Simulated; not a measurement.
Single-point calculation of CH8ClNSi2 (charge −2)

The run: single-point calculation of CH8ClNSi2, charge −2. Method and program: RKS B3LYP5/def2-TZVP.

Some settings of this run were made unusual or wrong on purpose. The geometry comes from this level: PBE0-D4/def2-TZVP. Figures and captions count atoms from 1; the log counts them from 0 in places.

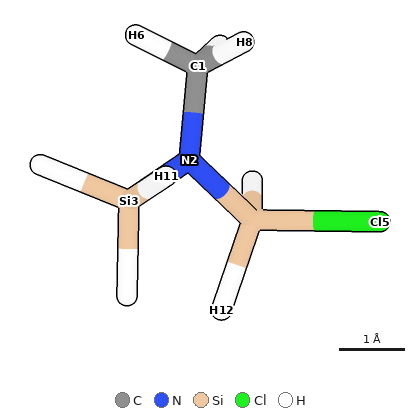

Fig. 1: The structure as given in the input (stick view, seen at a tilt; atoms are numbered from 1 in the order of the input). Bond lengths as drawn: Cl–Si 2.07 Å, C–H 1.09 Å, C–N 1.46 Å, H–Si 1.48 to 1.49 Å and N–Si 1.71 to 1.73 Å.

## Input
```yaml
crystal:
  periodic: [false, false, false]
  atoms:
    - {symbol: C, position_ang: [-1.497498, 0.222562, -0.020632]}
    - {symbol: N, position_ang: [-0.061626, -0.036484, -0.138057]}
    - {symbol: Si, position_ang: [0.480175, -1.602407, 0.371810]}
    - {symbol: Si, position_ang: [0.968361, 1.279459, -0.486034]}
    - {symbol: Cl, position_ang: [1.193594, 2.564321, 1.117941]}
    - {symbol: H, position_ang: [-2.074045, -0.629417, -0.393704]}
    - {symbol: H, position_ang: [-1.782218, 1.093998, -0.616528]}
    - {symbol: H, position_ang: [-1.798319, 0.411426, 1.015099]}
    - {symbol: H, position_ang: [-0.213275, -2.645750, -0.431479]}
    - {symbol: H, position_ang: [1.946483, -1.674786, 0.165095]}
    - {symbol: H, position_ang: [0.159675, -1.852720, 1.804284]}
    - {symbol: H, position_ang: [2.311461, 0.767691, -0.826877]}
    - {symbol: H, position_ang: [0.367221, 2.102097, -1.560919]}
basis:
  gaussian: {orbitals: def2-TZVP, fitting: {mean_field: cc-pVTZ-jkfit}}
total_charge: -2
hamiltonian: {xc: {name: B3LYP5}}
output: {forces: true}
```

Command:
```bash
dft run in.yaml --threads 4 --pin off --events-out ev --progress --plain --max-ram 10444MiB
```

## What the program printed
```
Functional definition: B3LYP5
  name "B3LYP5"
  cite "Stephens, Devlin, Chabalowski & Frisch, J. Phys. Chem. 98, 11623 (1994) doi:10.1021/j100096a001"
  cite "Becke, Phys. Rev. A 38, 3098 (1988) doi:10.1103/PhysRevA.38.3098"
  cite "Lee, Yang & Parr, Phys. Rev. B 37, 785 (1988) doi:10.1103/PhysRevB.37.785"
  cite "Vosko, Wilk & Nusair, Can. J. Phys. 58, 1200 (1980) doi:10.1139/p80-159"
  parameter a0 = 0.2
  parameter ax = 0.72
  parameter ac = 0.81
  exchange = (1 - a0 - ax)*slater_x + ax*b88_x + a0*exact_x
  correlation = (1 - ac)*vwn5_c + ac*lyp_c
761 factors; integrals over basis functions are off by at most 5.0e-1 eV
mean field evaluation 1: about -30921.3892 eV, gradient 3.8e1 eV
mean field evaluation 2: about -30908.3162 eV, gradient 7.1e1 eV
mean field evaluation 4: about -30926.0953 eV, gradient 1.4e1 eV
mean field evaluation 8: about -30927.0311 eV, gradient 3.4e-1 eV
mean field evaluation 16: about -30927.0249 eV, gradient 3.7e-3 eV
mean field evaluation 32: about -30925.9046 eV, gradient 4.6e0 eV
mean field -30927.02493838 eV, -1136.5472033949 hartree, gradient 2.8e-5 eV, S^2 0.000000; 4 other end points of the search recorded, 0 dependent functions left out
the calculation of the forces begins
reference -30927.02523587 eV, -1136.5472143278 hartree; 34, 34 occupied and 187, 187 virtual orbitals, 761 factors
Total energy: -30927.02523587 eV, -1136.5472143278 hartree
Atom 0 at    -1.497498     0.222562    -0.020632 Å, force    -0.089321     0.014856     0.035335 eV/Å
Atom 1 at    -0.061626    -0.036484    -0.138057 Å, force    -0.061045     0.519098    -0.445293 eV/Å
Atom 2 at     0.480175    -1.602407     0.371810 Å, force    -0.009410    -1.901642     0.498783 eV/Å
Atom 3 at     0.968361     1.279459    -0.486034 Å, force    -0.241735    -0.101612    -1.570071 eV/Å
Atom 4 at     1.193594     2.564321     1.117941 Å, force     0.502645     1.190232     1.187869 eV/Å
Atom 5 at    -2.074045    -0.629417    -0.393704 Å, force    -0.172130    -0.302809    -0.047709 eV/Å
Atom 6 at    -1.782218     1.093998    -0.616528 Å, force    -0.031897     0.360971    -0.215387 eV/Å
Atom 7 at    -1.798319     0.411426     1.015099 Å, force    -0.244689    -0.046562     0.356974 eV/Å
Atom 8 at    -0.213275    -2.645750    -0.431479 Å, force    -0.122320    -0.131141    -0.115874 eV/Å
Atom 9 at     1.946483    -1.674786     0.165095 Å, force     0.353456     0.527804    -0.146780 eV/Å
Atom 10 at     0.159675    -1.852720     1.804284 Å, force    -0.060990    -0.015962     0.200012 eV/Å
Atom 11 at     2.311461     0.767691    -0.826877 Å, force     0.234581    -0.298349     0.309641 eV/Å
Atom 12 at     0.367221     2.102097    -1.560919 Å, force    -0.057144     0.185117    -0.047500 eV/Å
Dipole moment:     0.427343     1.332441     0.063903 e Å
```

## What the run reported

| quantity | value |
| --- | --- |
| outcome | converged |
| total energy | −30927.0252 eV |
| SCF solution under orbital rotations | stable |
| largest force (length of the vector) | 1.966 eV/Å |
| hardware | 4 threads of AMD EPYC, 15 GiB of memory available, shared host |
| wall time | 2.9 s (CPU time 11 s) |
| peak memory | 0.5 GiB |

The input was spoiled on purpose: charge. The program still converged, but the numbers can't be taken as results for the intended system.
